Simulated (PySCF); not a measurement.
**RbF⁻: changing the method**

What do other methods print for RbF⁻?

Program: PySCF 2.14.0. Level of theory: method and basis as typed in the scripts. These are calculated values, not measurements.

5 further runs of the same task are left out: 2 for a known fault of the program, 3 that didn't finish.

### Step 1. Starting geometry

RbF⁻: 2 atoms, charge -1, spin multiplicity 2.

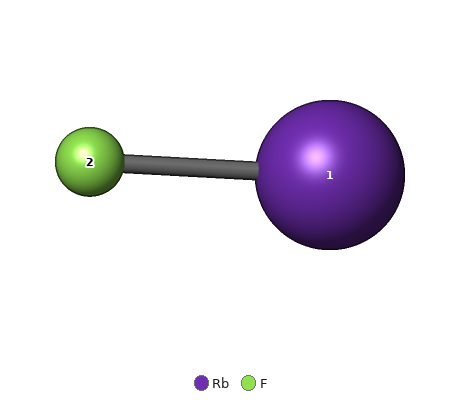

The starting geometry (rubidium purple, fluorine green); atoms are numbered from 1 in the order of the file.

### Step 2. The base run

Contents of input.py:

```python
from pyscf import gto, scf, mp

mol = gto.M(
    atom='Rb 0 0 0; F 0 0 2.581',
    basis='jorge-dzp-dkh',
    charge=-1,
    spin=1,
    verbose=4,
)
mf = scf.UHF(mol)
mf = mf.sfx2c1e()
mf.kernel()
mp.MP2(mf, frozen=10).kernel()
mf.dip_moment()
print('orbital energies (hartree):', [e[max(0, n-3):n+3].round(4) for e, n in zip(mf.mo_energy, mol.nelec)])
```

Run with:

```bash
OMP_NUM_THREADS=1 python input.py
```

Standard output:

```text
PySCF version 2.14.0

[INPUT] verbose = 4
[INPUT] num. atoms = 2
[INPUT] num. electrons = 47
[INPUT] charge = -1
[INPUT] spin (= nelec alpha-beta = 2S) = 1
[INPUT] symmetry False subgroup None
[INPUT] Mole.unit = angstrom
[INPUT] Symbol           X                Y                Z      unit          X                Y                Z       unit  Magmom
[INPUT]  1 Rb     0.000000000000   0.000000000000   0.000000000000 AA    0.000000000000   0.000000000000   0.000000000000 Bohr   0.0
[INPUT]  2 F      0.000000000000   0.000000000000   2.581000000000 AA    0.000000000000   0.000000000000   4.877383127502 Bohr   0.0

nuclear repulsion = 68.2743166355521
number of shells = 23
number of NR pGTOs = 123
number of NR cGTOs = 51
basis = jorge-dzp-dkh
ecp = {}

******** <class 'pyscf.x2c.sfx2c1e.sfX2C1eUHF'> ********
method = sfX2C1eUHF
initial guess = minao
damping factor = 0
level_shift factor = 0
DIIS = <class 'pyscf.scf.diis.CDIIS'>
diis_start_cycle = 1
diis_space = 8
diis_damp = 0
SCF conv_tol = 1e-09
SCF conv_tol_grad = None
SCF max_cycles = 50
direct_scf = True
direct_scf_tol = 1e-13
number electrons alpha = 24  beta = 23

******** <class 'pyscf.x2c.sfx2c1e.SpinFreeX2CHelper'> ********
approx = 1e
xuncontract = 1
Set gradient conv threshold to 3.16228e-05
init E= -3077.94651851642
[... the frontier-level lines of each cycle are left out ...]

cycle= 1 E= -3078.33265849351  delta_E= -0.386  |g|= 0.505  |ddm|= 1.01
cycle= 2 E= -3078.39754698181  delta_E= -0.0649  |g|= 0.383  |ddm|= 1.02
cycle= 3 E= -3078.44879180677  delta_E= -0.0512  |g|= 0.0209  |ddm|= 0.339
cycle= 4 E= -3078.45132310787  delta_E= -0.00253  |g|= 0.00871  |ddm|= 0.254
cycle= 5 E= -3078.45204776867  delta_E= -0.000725  |g|= 0.00344  |ddm|= 0.173
cycle= 6 E= -3078.45220537824  delta_E= -0.000158  |g|= 0.00128  |ddm|= 0.12
cycle= 7 E= -3078.45222710496  delta_E= -2.17e-05  |g|= 0.000258  |ddm|= 0.0687
cycle= 8 E= -3078.45222763467  delta_E= -5.3e-07  |g|= 6.4e-05  |ddm|= 0.0139
cycle= 9 E= -3078.45222765812  delta_E= -2.35e-08  |g|= 1.43e-05  |ddm|= 0.00252
cycle= 10 E= -3078.45222765936  delta_E= -1.23e-09  |g|= 3.89e-06  |ddm|= 0.000576
cycle= 11 E= -3078.45222765938  delta_E= -2.09e-11  |g|= 1.66e-06  |ddm|= 6.85e-05
Extra cycle  E= -3078.45222765939  delta_E= -7.28e-12  |g|= 1.04e-06  |ddm|= 1.81e-05
converged SCF energy = -3078.45222765939  <S^2> = 0.75008556  2S+1 = 2.0000856

******** <class 'pyscf.mp.ump2.UMP2'> ********
nocc = (np.int64(14), np.int64(13)), nmo = (41, 41)
frozen orbitals 10
E(UMP2) = -3078.72722485212  E_corr = -0.274997192729013
E(SCS-UMP2) = -3078.71385388633  E_corr = -0.261626226944099
E_corr(same-spin) = -0.0788889280739038
E_corr(oppo-spin) = -0.196108264655109
Dipole moment(X, Y, Z, Debye):  0.00000, -0.00000, -1.27064
orbital energies (hartree): [array([-0.2517, -0.2517, -0.0114,  0.0997,  0.0997,  0.1249]), array([-0.2523, -0.2521, -0.2521,  0.1103,  0.1103,  0.1199])]
```

Wall time 1.1 s (1 thread of AMD EPYC 9R14, shared host); peak memory 0.14 GiB.

Base result: E(SCF) = -3078.452228 Eh, 11 cycles, E(MP2) − E(SCF) = -0.27500 Eh, ⟨S²⟩ = 0.750.

The bond length is a typed value, not an optimised one. The dipole of an ion depends on the origin.

### Step 3. Blyp (UKS)

Edit 1 changes functional: none (Hartree–Fock) → blyp; SCF type: UHF → UKS; step after the SCF: mp2 → analyze.

Contents of input.py:

```python
from pyscf import gto, dft

mol = gto.M(
    atom='Rb 0 0 0; F 0 0 2.581',
    basis='jorge-dzp-dkh',
    charge=-1,
    spin=1,
    verbose=4,
)
mf = dft.UKS(mol, xc='blyp')
mf = mf.sfx2c1e()
mf.kernel()
mf.analyze()
print('orbital energies (hartree):', [e[max(0, n-3):n+3].round(4) for e, n in zip(mf.mo_energy, mol.nelec)])
```

Run with:

```bash
OMP_NUM_THREADS=1 python input.py
```

Standard output:

```text
[... 20 set-up lines left out, the same as in an earlier log ...]
******** <class 'pyscf.x2c.sfx2c1e.sfX2C1eUKS'> ********
method = sfX2C1eUKS
[... 13 set-up lines left out, the same as in an earlier log ...]
XC library pyscf.dft.libxc version 7.0.0
    S. Lehtola, C. Steigemann, M. J.T. Oliveira, and M. A.L. Marques.,  SoftwareX 7, 1–5 (2018)
XC functionals = blyp
    A. D. Becke.,  Phys. Rev. A 38, 3098 (1988)
    C. Lee, W. Yang, and R. G. Parr.,  Phys. Rev. B 37, 785 (1988)
    B. Miehlich, A. Savin, H. Stoll, and H. Preuss.,  Chem. Phys. Lett. 157, 200 (1989)
radial grids:
    Treutler-Ahlrichs [JCP 102, 346 (1995); DOI:10.1063/1.469408] (M4) radial grids
[... 1 set-up line left out, the same as in an earlier log ...]
becke partition: Becke, JCP 88, 2547 (1988); DOI:10.1063/1.454033
pruning grids: <function nwchem_prune>
grids dens level: 3
symmetrized grids: False
atomic radii adjust function: <function treutler_atomic_radii_adjust>
small_rho_cutoff = 0
[... 5 set-up lines left out, the same as in an earlier log ...]
tot grids = 36176
init E= -3080.59882976223
[... the frontier-level lines of each cycle are left out ...]

cycle= 1 E= -3080.63485395618  delta_E= -0.036  |g|= 0.655  |ddm|= 0.957
cycle= 2 E= -3068.95162686165  delta_E= 11.7  |g|= 2.04  |ddm|= 5.72
cycle= 3 E= -3080.60271638207  delta_E= -11.7  |g|= 0.67  |ddm|= 5.77
cycle= 4 E= -3080.59833098358  delta_E= 0.00439  |g|= 0.689  |ddm|= 0.098
cycle= 5 E= -3080.72915402389  delta_E= -0.131  |g|= 0.489  |ddm|= 0.765
cycle= 6 E= -3080.82958273734  delta_E= -0.1  |g|= 0.0379  |ddm|= 0.914
cycle= 7 E= -3080.8303371522  delta_E= -0.000754  |g|= 0.017  |ddm|= 0.196
cycle= 8 E= -3080.83045422258  delta_E= -0.000117  |g|= 0.00266  |ddm|= 0.034
cycle= 9 E= -3080.83045677233  delta_E= -2.55e-06  |g|= 0.000403  |ddm|= 0.0089
cycle= 10 E= -3080.83045683957  delta_E= -6.72e-08  |g|= 0.000182  |ddm|= 0.00114
cycle= 11 E= -3080.83045685668  delta_E= -1.71e-08  |g|= 1.5e-05  |ddm|= 0.000395
cycle= 12 E= -3080.83045685679  delta_E= -1.14e-10  |g|= 1.42e-06  |ddm|= 3.23e-05
Extra cycle  E= -3080.83045685679  delta_E= 6.82e-12  |g|= 4.72e-06  |ddm|= 1.04e-05
converged SCF energy = -3080.83045685679  <S^2> = 0.75053146  2S+1 = 2.0005314
**** SCF Summaries ****
Total Energy =                       -3080.830456856787350
Nuclear Repulsion Energy =              68.274316635552111
One-electron Energy =                -4417.461015083928032
Two-electron Energy =                 1268.356241591588741
Two-electron Coulomb Energy =         1380.733701217804537
DFT Exchange-Correlation Energy =     -112.377459626215852
**** MO energy ****
                             alpha | beta                alpha | beta
MO #1   energy= -551.758412640554  | -551.758281630332  occ= 1 | 1
MO #2   energy= -73.5327384353413  | -73.5326468918308  occ= 1 | 1
MO #3   energy= -65.213989831717   | -65.213898905944   occ= 1 | 1
MO #4   energy= -65.2139898317138  | -65.2138989059401  occ= 1 | 1
MO #5   energy= -65.2138270827824  | -65.2136996800971  occ= 1 | 1
MO #6   energy= -23.967807858472   | -23.9676133343314  occ= 1 | 1
MO #7   energy= -10.7313743847576  | -10.7312121718112  occ= 1 | 1
MO #8   energy= -8.05614074252863  | -8.05599390728727  occ= 1 | 1
MO #9   energy= -8.05614074251986  | -8.05599390727871  occ= 1 | 1
MO #10  energy= -8.0551700248241   | -8.05494307246009  occ= 1 | 1
MO #11  energy= -3.62634402888985  | -3.62619006658432  occ= 1 | 1
MO #12  energy= -3.62634402605452  | -3.62619006375225  occ= 1 | 1
MO #13  energy= -3.62544648702343  | -3.6252247608769   occ= 1 | 1
MO #14  energy= -3.62544648702194  | -3.62522476087555  occ= 1 | 1
MO #15  energy= -3.62512218342699  | -3.62487568913667  occ= 1 | 1
MO #16  energy= -0.999934575870927 | -0.999244782356766 occ= 1 | 1
MO #17  energy= -0.672568638839824 | -0.672125482588384 occ= 1 | 1
MO #18  energy= -0.421692467848986 | -0.42103818517166  occ= 1 | 1
MO #19  energy= -0.421692467831716 | -0.421038185154349 occ= 1 | 1
MO #20  energy= -0.408206599473321 | -0.407406540771792 occ= 1 | 1
MO #21  energy= -0.00742440831405256 | -0.00569421616765986 occ= 1 | 1
MO #22  energy= 0.000627722491339703 | 0.000591195069021224 occ= 1 | 1
MO #23  energy= 0.000627722493955035 | 0.000591195072300432 occ= 1 | 1
MO #24  energy= 0.0424423118093658 | 0.0608584215505357 occ= 1 | 0
MO #25  energy= 0.0718541631208328 | 0.0798487734953565 occ= 0 | 0
MO #26  energy= 0.0718541631417338 | 0.0798487735162536 occ= 0 | 0
MO #27  energy= 0.0879972846430463 | 0.0931989681284955 occ= 0 | 0
MO #28  energy= 0.129878302218168  | 0.135025458790103  occ= 0 | 0
MO #29  energy= 0.131119139130497  | 0.138583920751067  occ= 0 | 0
MO #30  energy= 0.131119139171831  | 0.138583920790961  occ= 0 | 0
MO #31  energy= 0.171881967913859  | 0.176738253283379  occ= 0 | 0
MO #32  energy= 0.427030264395013  | 0.42808007829919   occ= 0 | 0
MO #33  energy= 0.427030344921271  | 0.428080154035541  occ= 0 | 0
MO #34  energy= 0.437733918935655  | 0.438578563614546  occ= 0 | 0
MO #35  energy= 0.437733918945688  | 0.438578563624785  occ= 0 | 0
MO #36  energy= 0.454925733163181  | 0.455767504129242  occ= 0 | 0
MO #37  energy= 1.02142143995506   | 1.0215121517209    occ= 0 | 0
MO #38  energy= 1.02142143996137   | 1.02151215172725   occ= 0 | 0
MO #39  energy= 1.07935424464247   | 1.08035003444481   occ= 0 | 0
MO #40  energy= 1.83385677974027   | 1.83426106741516   occ= 0 | 0
MO #41  energy= 3.92360924498175   | 3.92451006346116   occ= 0 | 0
MO #42  energy= 3.92361082201088   | 3.9245100634687    occ= 0 | 0
MO #43  energy= 3.92361082201833   | 3.92499269850062   occ= 0 | 0
MO #44  energy= 3.92840957755288   | 3.927870912747     occ= 0 | 0
MO #45  energy= 3.92857926900635   | 3.92804048976884   occ= 0 | 0
MO #46  energy= 20.2038873006453   | 20.204049087883    occ= 0 | 0
MO #47  energy= 20.2038873006493   | 20.2040490878868   occ= 0 | 0
MO #48  energy= 20.2491515104517   | 20.2493897305888   occ= 0 | 0
MO #49  energy= 41.5058548815462   | 41.5061365383638   occ= 0 | 0
MO #50  energy= 59.6637016201389   | 59.6638403016016   occ= 0 | 0
MO #51  energy= 1209.55622646777   | 1209.55639805261   occ= 0 | 0

To work with the spin densities directly, `use mulliken_meta_spin()` only printing them here.

 ** Mulliken spin pop alpha/beta on meta-lowdin orthogonal AOs **
 ** Mulliken Spin Density (per AO)  **
spin_pop of  0 Rb 1s        0.00000
spin_pop of  0 Rb 2s        0.00000
spin_pop of  0 Rb 3s       -0.00000
spin_pop of  0 Rb 4s        0.00002
spin_pop of  0 Rb 5s        0.72508
spin_pop of  0 Rb 6s        0.02515
spin_pop of  0 Rb 7s        0.02562
spin_pop of  0 Rb 8s        0.00376
spin_pop of  0 Rb 2px       0.00000
spin_pop of  0 Rb 2py       0.00000
spin_pop of  0 Rb 2pz       0.00000
spin_pop of  0 Rb 3px      -0.00000
spin_pop of  0 Rb 3py      -0.00000
spin_pop of  0 Rb 3pz       0.00000
spin_pop of  0 Rb 4px      -0.00001
spin_pop of  0 Rb 4py      -0.00001
spin_pop of  0 Rb 4pz       0.00023
spin_pop of  0 Rb 5px       0.00417
spin_pop of  0 Rb 5py       0.00417
spin_pop of  0 Rb 5pz       0.19184
spin_pop of  0 Rb 6px      -0.00003
spin_pop of  0 Rb 6py      -0.00003
spin_pop of  0 Rb 6pz       0.00067
spin_pop of  0 Rb 7px      -0.00004
spin_pop of  0 Rb 7py      -0.00004
spin_pop of  0 Rb 7pz       0.00063
spin_pop of  0 Rb 3dxy     -0.00000
spin_pop of  0 Rb 3dyz     -0.00000
spin_pop of  0 Rb 3dz^2    -0.00000
spin_pop of  0 Rb 3dxz     -0.00000
spin_pop of  0 Rb 3dx2-y2   -0.00000
spin_pop of  0 Rb 4dxy      0.00000
spin_pop of  0 Rb 4dyz     -0.00000
spin_pop of  0 Rb 4dz^2     0.00039
spin_pop of  0 Rb 4dxz     -0.00000
spin_pop of  0 Rb 4dx2-y2    0.00000
spin_pop of  1 F 1s       -0.00000
spin_pop of  1 F 2s        0.00515
spin_pop of  1 F 3s        0.00311
spin_pop of  1 F 4s        0.00015
spin_pop of  1 F 2px      -0.00414
spin_pop of  1 F 2py      -0.00414
spin_pop of  1 F 2pz       0.01782
spin_pop of  1 F 3px       0.00005
spin_pop of  1 F 3py       0.00005
spin_pop of  1 F 3pz       0.00037
spin_pop of  1 F 3dxy      0.00000
spin_pop of  1 F 3dyz      0.00000
spin_pop of  1 F 3dz^2     0.00000
spin_pop of  1 F 3dxz      0.00000
spin_pop of  1 F 3dx2-y2    0.00000
 ** Mulliken Spin Density (per atom)  **
spin density of  0 Rb =      0.98157
spin density of  1 F =      0.01843
 ** Mulliken pop alpha/beta on meta-lowdin orthogonal AOs **
 ** Mulliken pop       alpha | beta **
pop of  0 Rb 1s        1.00000 | 1.00000
pop of  0 Rb 2s        0.99999 | 0.99999
pop of  0 Rb 3s        0.99996 | 0.99996
pop of  0 Rb 4s        0.99990 | 0.99988
pop of  0 Rb 5s        0.75605 | 0.03096
pop of  0 Rb 6s        0.03014 | 0.00499
pop of  0 Rb 7s        0.03037 | 0.00476
pop of  0 Rb 8s        0.00479 | 0.00103
pop of  0 Rb 2px       1.00000 | 1.00000
pop of  0 Rb 2py       1.00000 | 1.00000
pop of  0 Rb 2pz       1.00000 | 1.00000
pop of  0 Rb 3px       0.99999 | 0.99999
pop of  0 Rb 3py       0.99999 | 0.99999
pop of  0 Rb 3pz       0.99997 | 0.99997
pop of  0 Rb 4px       0.99972 | 0.99973
pop of  0 Rb 4py       0.99972 | 0.99973
pop of  0 Rb 4pz       0.99929 | 0.99906
pop of  0 Rb 5px       0.02122 | 0.01705
pop of  0 Rb 5py       0.02122 | 0.01705
pop of  0 Rb 5pz       0.19721 | 0.00537
pop of  0 Rb 6px       0.00062 | 0.00066
pop of  0 Rb 6py       0.00062 | 0.00066
pop of  0 Rb 6pz       0.00123 | 0.00057
pop of  0 Rb 7px       0.00136 | 0.00140
pop of  0 Rb 7py       0.00136 | 0.00140
pop of  0 Rb 7pz       0.00152 | 0.00088
pop of  0 Rb 3dxy      0.99995 | 0.99995
pop of  0 Rb 3dyz      0.99995 | 0.99995
pop of  0 Rb 3dz^2     0.99995 | 0.99995
pop of  0 Rb 3dxz      0.99995 | 0.99995
pop of  0 Rb 3dx2-y2    0.99995 | 0.99995
pop of  0 Rb 4dxy      0.00005 | 0.00005
pop of  0 Rb 4dyz      0.00126 | 0.00126
pop of  0 Rb 4dz^2     0.00609 | 0.00570
pop of  0 Rb 4dxz      0.00126 | 0.00126
pop of  0 Rb 4dx2-y2    0.00005 | 0.00005
pop of  1 F 1s        0.99999 | 0.99999
pop of  1 F 2s        0.99390 | 0.98875
pop of  1 F 3s        0.00356 | 0.00045
pop of  1 F 4s        0.00018 | 0.00003
pop of  1 F 2px       0.97237 | 0.97651
pop of  1 F 2py       0.97237 | 0.97651
pop of  1 F 2pz       0.97183 | 0.95401
pop of  1 F 3px       0.00350 | 0.00345
pop of  1 F 3py       0.00350 | 0.00345
pop of  1 F 3pz       0.00406 | 0.00369
pop of  1 F 3dxy      0.00000 | 0.00000
pop of  1 F 3dyz      0.00001 | 0.00001
pop of  1 F 3dz^2     0.00002 | 0.00002
pop of  1 F 3dxz      0.00001 | 0.00001
pop of  1 F 3dx2-y2    0.00000 | 0.00000
In total            24.00000 | 23.00000
 ** Mulliken atomic charges   ( Nelec_alpha | Nelec_beta ) **
charge of  0Rb =     -0.16785  (    19.07471     18.09314 )
charge of  1F =     -0.83215  (     4.92529      4.90686 )
Dipole moment(X, Y, Z, Debye): -0.00000,  0.00000, -1.45203
orbital energies (hartree): [array([0.0006, 0.0006, 0.0424, 0.0719, 0.0719, 0.088 ]), array([-0.0057,  0.0006,  0.0006,  0.0609,  0.0798,  0.0798])]
```

It took 2.2 s on 1 thread of AMD EPYC 9R14, shared host; peak memory 0.2 GiB.

Result: E(SCF) = -3080.830457 Eh, 12 cycles, ⟨S²⟩ = 0.751.

(Part 1 of 2 ends here.)
